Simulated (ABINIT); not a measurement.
**LiBr (Fm-3m): least direct gap against volume**

The cell of LiBr (Fm-3m) is scaled evenly and the response computed anew at each volume, on one mesh.

Cell: a, b, c = 3.890, 3.890, 3.890 Å (primitive vectors), 2 atoms.

Method: ABINIT 10.8.3, PBE, independent particles, k-mesh 10×10×10, Lorentzian half width 0.04 eV.

Launch of the response step: `optic optic.abi`. The series took 2.1 min in all, its band step included, on 4 threads of Arm Neoverse V2, with other jobs on the host.

```tsv
V/V₀	V (Å³, primitive cell)	least direct gap (eV)
0.94	39.13	5.220
0.97	40.37	5.073
1.00	41.62	4.938
1.03	42.87	?
1.06	44.12	4.698
```

For small changes the quantity should be close to linear in ln V.

Working, on the rows shown:

| x = ln(V/V₀) | y = least direct gap |
| --- | --- |
| -0.0618754 | 5.22 |
| -0.0304592 | 5.073 |
| 0 | 4.938 |
| 0.0582689 | 4.698 |

Means: x̄ = -0.0085164, ȳ = 4.9822. Σ(x − x̄)(y − ȳ) = -0.03404, Σ(x − x̄)² = 0.007861. Slope = -0.03404 / 0.007861 = -4.33; intercept = ȳ − slope · x̄ = 4.9454. The line misses the rows shown by at most 0.0074 eV.

**Question.** What does the fit predict for the withheld row, and how well does it do?

**Answer.** At x = 0.029559 the line gives y = 4.8174 eV. The run gave 4.813 eV, so the interpolation is off by 0.0044 eV, 0.8 % of the range in the table.

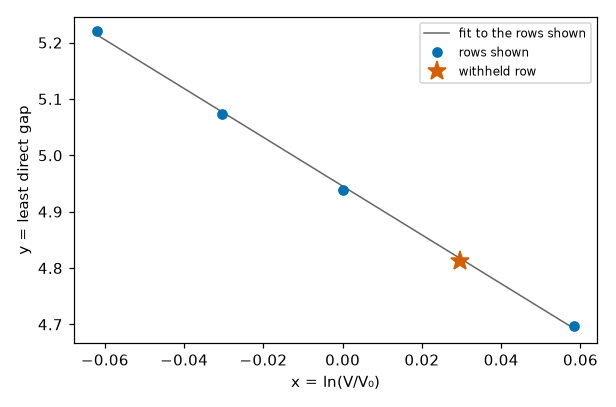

Between the rows on either side of x = 0 the slope is (4.813 − 5.073) / (0.029559 − (-0.030459)) = -4.332. That is a volume deformation potential of -4.3 eV: the least direct gap on this mesh widens by 43 meV for each per cent of compression. PBE gaps are as a rule too small. Spin-orbit coupling is left out.

[Logs are printed without paths, hosts, clocks, repeated set-up lines and the standing remarks that a program may print on its own settings, such as how far it seeks lower states.]
